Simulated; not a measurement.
# Direct or indirect: CdCl2 sheet (P-4m2)

```xyz
3
Lattice="4.0748 0.0000 0.0000 0.0000 4.0748 0.0000 0.0000 0.0000 17.9300" Properties=species:S:1:pos:R:3 pbc="T T T"
Cd    0.0000    0.0000    8.9650
Cl    2.0374    0.0000   10.4286
Cl    0.0000    2.0374    7.5014
```

Method: PBE, independent particles, without spin-orbit coupling, line width 0.15 eV (Gaussian). The band structure gives a fundamental gap of 3.65 eV. The spectrum of vertical transitions near the edge:

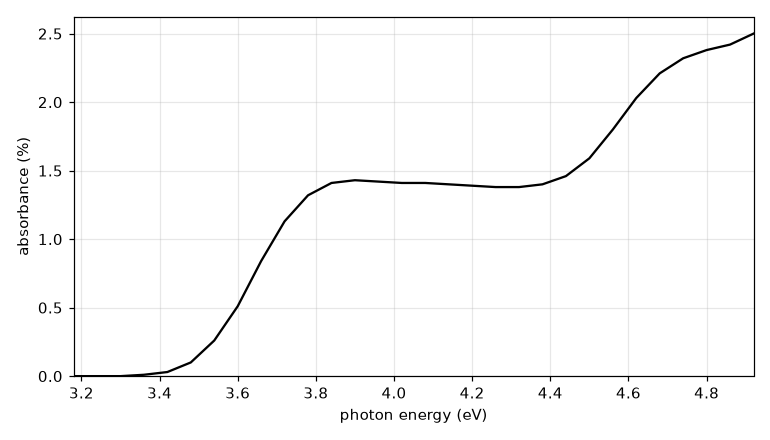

(1) Is the gap direct or indirect, and about where do vertical transitions set in?

Answers

(1) Direct: the band path has its least direct gap at the fundamental one, 3.65 eV, and the curves rise from there. Lines are broadened by 0.15 eV, which spreads the edge.

Note: cells built here by substitution need not match a known phase.

Measured cost of the runs behind these results (PBE, CdCl2, 3 atoms, k-mesh 6×6×1, cutoff 420 eV), all on 4 threads of Intel Xeon Platinum 8488C (Sapphire Rapids), shared host:

| run | dense mesh | wall time |
| --- | --- | --- |
| cell relaxation | – | 9.5 s |
| SCF and bands | – | 3.8 s |
| SCF and optical response | 14×14×1 | 23 s |

[Logs are printed without paths, hosts, clocks, repeated set-up lines and the standing remarks that a program may print on its own settings, such as how far it seeks lower states.]
